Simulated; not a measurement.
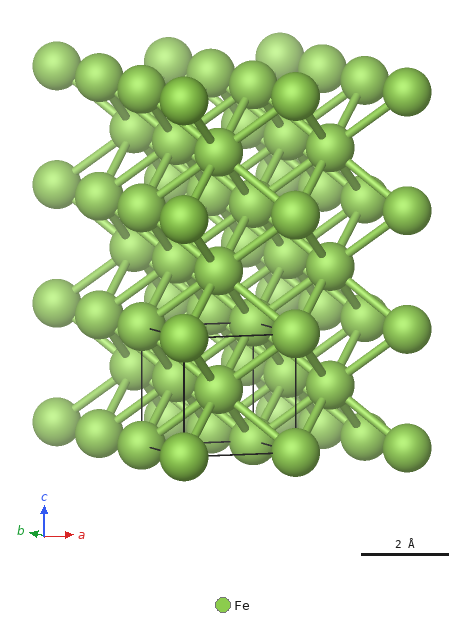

The structure as given in the input (ball-and-stick view of the cell 2 times as large as that of the calculation, set on its symmetry axes, repeated 2 × 3 × 3, seen slightly off an axis). Near neighbours in the crystal (not all of them lie inside the picture): Fe has 8 Fe at 2.38 Å.

## Fe: single-point calculation

The run: single-point calculation of Fe (Im-3m, 1 atom in the cell). Method and program: DFT, PBEsol, plane waves, PAW, spin-polarised.

The structure derives from a Materials Project entry. Figures and captions count atoms from 1; the log counts them from 0 in places.

**Input file**
```yaml
crystal:
  lattice:
    - [2.3821020009, 0.0, 0.0]
    - [-0.7940340003, 2.2458673044, 0.0]
    - [0.7940340003, 1.1229336522, 1.9449781392]
  atoms:
    - { symbol: Fe, position: [0.0, 0.0, 0.0], spin: 2.19 }
basis:
  ecutwfc: 420
kpoints:
  mp_grid: { grid: [15, 15, 18], shift: [0.5, 0.5, 0.5] }
hamiltonian:
  xc: pbesol
scf:
  occupations: { method: gaussian, width: 0.1 }
output:
  forces: true
  eigenvalues: true
  stress: true
magnetization:
  spin_polarized: true
```

Hardware: 4 threads of Intel Xeon (Granite Rapids), 192 GiB of memory available, shared host.

Launched with:
```bash
dft run input.yaml --threads 4 --pin off --max-ram 8192MiB --backend cpu --events-out ev --progress --plain --runs-dir out
```

**The program's output**
```
Warning: crystal.symmetry: narrowed to the stabiliser of the k-point mesh — unitary ops 48 → 4; excluded 44 operations that carry a point of the 15×15×18 mesh (shift [0.5, 0.5, 0.5]) off the mesh (the run samples exactly the mesh kpoints.mp_grid names, as under crystal.symmetry.detect: false, and its converged state has the mesh's symmetry, not the crystal's; ε∞, the Born charges and the force constants of a linear response (`dielectric:` by the response, `phonons.method: dfpt`) are averaged over those of the crystal's operations that the state keeps within a tolerance, where `mesh_tensors`, `unaveraged_element` or `gamma_mean_max_change_ev_ang2` stands beside them; a row that `dielectric.field_direction` solves alone is averaged likewise, with nothing beside; a Γ-centred mesh of equal divisions is mapped onto itself by every operation and keeps the whole group, as does a half-shifted one under kpoints.further_shifts: images)
Engine: dft, x86_64-unknown-linux-gnu
Pseudopotentials: kind: paw
Pseudopotential: Fe, paw, valence charge 16, recommended cutoff 420 eV (normal), Fe.paw
Functional definition: PBEsol
  exchange = pbesol_x
  correlation = pbesol_c
Crystal: 1 atoms, lattice volume = 10.405 Å³
Basis set: ecut = 420 eV, 201 PW (Γ), exchange–correlation on 32×32×32 points (8 copies of the dense FFT grid, shifted against one another)
Bands: 14, of which v1, the nominal top of the filled ones, is band 8 counted from 1 (7 counted from 0)
Symmetry: 4 space group operations
k-points: 1080 of 4050
Non-local potential: Fe, projectors of the file, l = 0: 3, l = 1: 2, l = 2: 3, l = 3: 1
PAW form: soft (Blöchl's): semilocal exchange-correlation on the pseudo side does not see the compensation charge
PAW frozen core: Fe, regenerated for the run's functional, and the local potential with it (the file was generated under x = pbe(κ = 0.804, μ = 0.2195149727645171), c = pbe(β = 0.06672455060314922))
PAW one-centre angular grid: Fe, 590 points (default); XC on 64 Gauss nodes
Initial density: superposition of atomic densities (chi_scale 0.1, normalization cell)
Starting moments: Σ|m| = 2.19 μB on 1 of 1 site
Initial wavefunctions: pseudopotential atomic-orbital guess
Functional: x = pbesol(κ = 0.804, μ = 0.12345679012345678), c = pbesol(β = 0.046)
SCF iter   1: F=—  HF=-4449.094397 eV  |F-HF|=—  |Δ(HF+E_count)|=         —  Δρ=1.01e-1 (↑9.81e-2 ↓1.01e-1)  dr2=2.45e0  dr2_m=7.56e-2  M=1.912 μB ∫|m|=1.926 μB  β_m=0.30  ethr=3.10e-3  ⟨swp⟩=4.9  Hψ=148634  notcnv=0
Mixer restart at iter 1: flushing history
preconditioner: auto → none  [metal: Δε(μ)=0.001 eV  Ē_g=15.310 eV  σ=0.100 eV  W_gap=0.01  n_scr=0 (ndim 8)  ℏωp=32.6 eV  f_vac=0.000  D(μ)=1.09/eV (n_scr^D=12)]
SCF iter   2: F=—  HF=-4448.081451 eV  |F-HF|=—  |Δ(HF+E_count)|=    1.01e0  Δρ=4.92e-2 (↑4.92e-2 ↓2.91e-2)  dr2=3.83e-2  dr2_m=1.34e-1  M=2.087 μB ∫|m|=2.127 μB  β_m=0.29  ethr=3.10e-3  ⟨swp⟩=3.8  Hψ=78941  notcnv=0  defer=2694
SCF iter   3: F=—  HF=-4448.346468 eV  |F-HF|=—  |Δ(HF+E_count)|=   2.65e-1  Δρ=2.79e-2 (↑2.79e-2 ↓2.47e-2)  dr2=4.34e-3  dr2_m=6.28e-2  M=2.061 μB ∫|m|=2.106 μB  β_m=0.63  ethr=2.40e-4  ⟨swp⟩=2.9  Hψ=61400  notcnv=0  defer=2705
SCF iter   4: F=—  HF=-4448.811353 eV  |F-HF|=—  |Δ(HF+E_count)|=   4.65e-1  Δρ=1.45e-2 (↑1.45e-2 ↓3.66e-3)  dr2=2.34e-2  dr2_m=3.32e-3  M=2.051 μB ∫|m|=2.120 μB  β_m=0.82  ethr=2.71e-5  ⟨swp⟩=2.7  Hψ=62257  notcnv=0  defer=2704
SCF iter   5: F=—  HF=-4448.837051 eV  |F-HF|=—  |Δ(HF+E_count)|=   2.57e-2  Δρ=1.57e-3 (↑1.57e-3 ↓8.78e-4)  dr2=3.67e-4  dr2_m=1.69e-5  M=2.037 μB ∫|m|=2.111 μB  β_m=0.80  ethr=2.71e-5  ⟨swp⟩=2.3  Hψ=61702  notcnv=0  defer=2659
SCF iter   6: F=—  HF=-4448.836938 eV  |F-HF|=—  |Δ(HF+E_count)|=   1.14e-4  Δρ=1.93e-4 (↑1.34e-4 ↓1.93e-4)  dr2=7.88e-7  dr2_m=2.09e-6  M=2.036 μB ∫|m|=2.110 μB  β_m=0.80  ethr=2.29e-6  ⟨swp⟩=1.7  Hψ=42440  notcnv=0  defer=2637
SCF iter   7: F=—  HF=-4448.836937 eV  |F-HF|=—  |Δ(HF+E_count)|=   7.88e-8  Δρ=1.06e-4 (↑5.17e-5 ↓1.06e-4)  dr2=1.61e-6  dr2_m=1.11e-7  M=2.036 μB ∫|m|=2.110 μB  β_m=0.90  ethr=4.93e-9  ⟨swp⟩=2.0  Hψ=45794  notcnv=0  defer=2637
SCF iter   8: F=—  HF=-4448.836939 eV  |F-HF|=—  |Δ(HF+E_count)|=   1.36e-6  Δρ=1.81e-5 (↑1.81e-5 ↓8.35e-6)  dr2=5.49e-8  dr2_m=2.89e-9  M=2.036 μB ∫|m|=2.110 μB  β_m=0.90  ethr=4.93e-9  ⟨swp⟩=2.5  Hψ=43596  notcnv=0  defer=2637
SCF iter   9: F=-4448.836939 eV  HF=-4448.836939 eV  |F-HF|=1.02e-10  |Δ(HF+E_count)|=   6.39e-8  Δρ=1.90e-6 (↑1.90e-6 ↓1.44e-6)  dr2=1.20e-10  dr2_m=1.57e-10  M=2.036 μB ∫|m|=2.110 μB  ethr=3.43e-10  ⟨swp⟩=5.7  Hψ=122499  notcnv=0
SCF 1 converged in 9 iterations: F = -4448.836939 eV  dr2 = 1.20e-10
  greatest PAW one-centre occupation: 1.002 electrons in one spin orbital (limit 2), on the Fe atom at site 0 (counted from 0), in its partial waves of l = 1
```

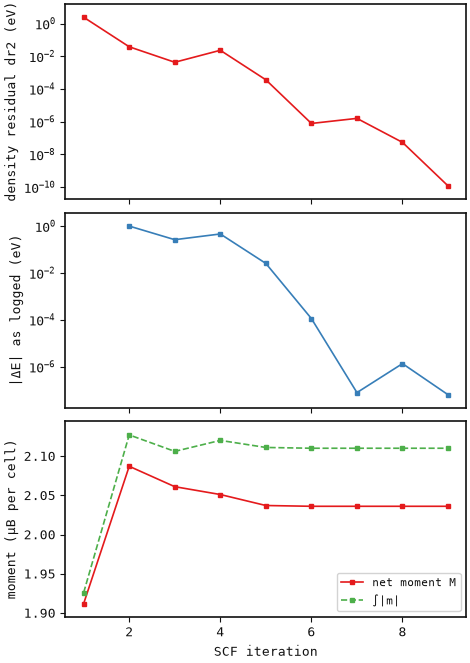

Convergence of the self-consistent field: density residual dr2, size of the energy change and magnetic moment against the SCF iteration. The residual falls unevenly and jumps up by a factor of two or more 2 times on the way down. The net moment goes from 1.9 to 2.0 μB per cell.

```
SCF converged after 9 iterations
Magnetization: 2.0357 μB (9.0179 up, 6.9821 down)
Absolute magnetization: 2.1105 μB (∫|ρ↑−ρ↓|, with the PAW one-centre terms)
Spin contamination: 0.0250 ħ² per cell (⟨S²⟩ above its minimum at these occupations)
Per-site moments (μB) at R_I (Å): [(2.0552726240169363, 0.9826170753758623)]
Free energy (F): -4448.836939 eV
Harris-Foulkes:  -4448.836939 eV  (|F-HF|=1.02e-10)
Internal energy: -4448.831606 eV  (E = F + TS)
E sigma→0 (E₀):  -4448.834272 eV
Entropy (-TS):   -0.005333 eV (-5.333 meV/atom)
Fermi energy:    20.530382 eV
--- Per-component energies (eV) ---
  E_band       = -182.316374
  E_kinetic    = 353.661457
  E_local      = -1954.915348  (includes V_loc(G=0)·N_el)
  E_nonlocal   = 218.529755
  E_hartree    = 824.931951
  E_xc         = -118.245089
  E_vxc        = -152.933733  (∫ρ·V_xc dr)
  E_paw        = -1334.366682  (= ΣΔE_a)
  E_vpaw       = -296.523306  (= ΣTr[D̂ρ^β])
  E_aug_tail   = 0.000973  (compensation charges beyond the density's cutoff)
  E_ewald      = -2438.607824
  E_core_change = 0.179202  (= ΣΔE_core)
  E_smearing   = -0.005333  (= −TS)
  E_closure    = -0.000000  (closes the sum)
  Σ components = -4448.836939   (vs F -4448.836939, Δ=0.00e0)
--- Forces (eV/Å), atoms counted from 1 ---
  atom   1  Fe     0.00000000    -0.00000000     0.00000000
  max |Σ_I F_I| component: 2.47e-32 eV/Å
--- Stress (GPa, compression-positive) ---
        9.669619      -0.050442       0.075846
       -0.050442       9.633951       0.107262
        0.075851       0.107270      10.057475
  P = ⅓ Tr σ = 9.7870 GPa (97.870 kbar)
--- Band table (eV; the first three rows and the last of 2160) ---
  k-point 0 ↑: bands = ["-67.3855", "-33.2345", "-33.2283", "-33.2272", "11.4356", "17.9903", "17.9924", "18.0264", "19.4050", "19.4741", "44.9378", "45.4470", "45.4585", "50.8736"]
  k-point 1 ↑: bands = ["-67.3827", "-33.2523", "-33.2283", "-33.2276", "11.5453", "17.9429", "17.9566", "18.1340", "19.4118", "19.4409", "44.6344", "44.8621", "45.6489", "51.3916"]
  k-point 2 ↑: bands = ["-67.3733", "-33.3015", "-33.2397", "-33.2285", "11.9218", "17.8384", "17.8925", "18.3802", "19.3480", "19.4337", "43.2411", "43.9420", "45.9140", "49.5999"]
  k-point 1079 ↓: bands = ["-64.7553", "-31.2786", "-31.2756", "-31.2678", "16.7363", "16.7377", "22.7872", "22.8007", "22.8419", "31.1164", "31.1732", "31.2874", "38.2132", "38.2908"]
```

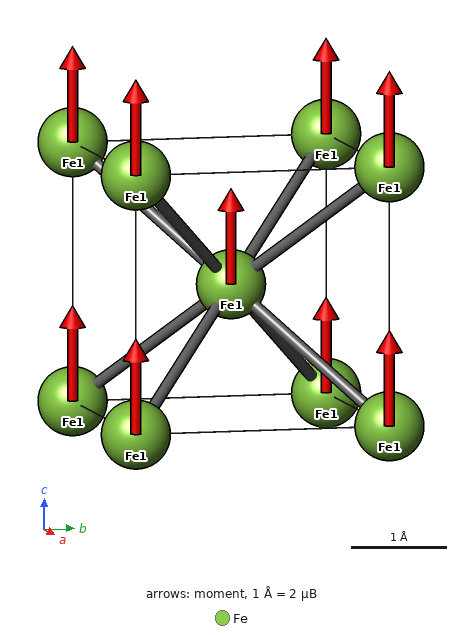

Magnetic moments of the sites as red arrows (ball-and-stick view of the cell 2 times as large as that of the calculation, set on its symmetry axes, seen slightly off an axis; atoms are numbered from 1 in the order of the input); small moments hardly show. The run is collinear, so the axis drawn is arbitrary. Site moments: Fe1 (2.06 μB). They are counted near the atoms and needn't add up to the moment of the cell.

**Key numbers**

| quantity | value |
| --- | --- |
| outcome | converged |
| space group (tolerance 0.01 Å) | Im-3m (229) |
| electrons treated | 16 |
| free energy | −4448.8369 eV |
| Fermi energy | 20.530 eV |
| gap on the k-point mesh | none (metallic) |
| net moment of the cell | 2.04 μB |
| integrated absolute moment | 2.11 μB |
| pressure | 9.79 GPa |
| largest force (length of the vector) | under 0.001 eV/Å |
| wall time | 4.5 s (CPU time 15 s) |
| peak memory | 0.6 GiB |

Settings chosen away from the usual ones: kpoints.mp_grid.shift set to [0.5, 0.5, 0.5]; hamiltonian.xc set to pbesol (from lda). Warnings of the run: the k-point mesh lowers the symmetry that the run can use. The cell is under a pressure of 9.8 GPa at this level, so it is not at its equilibrium volume.
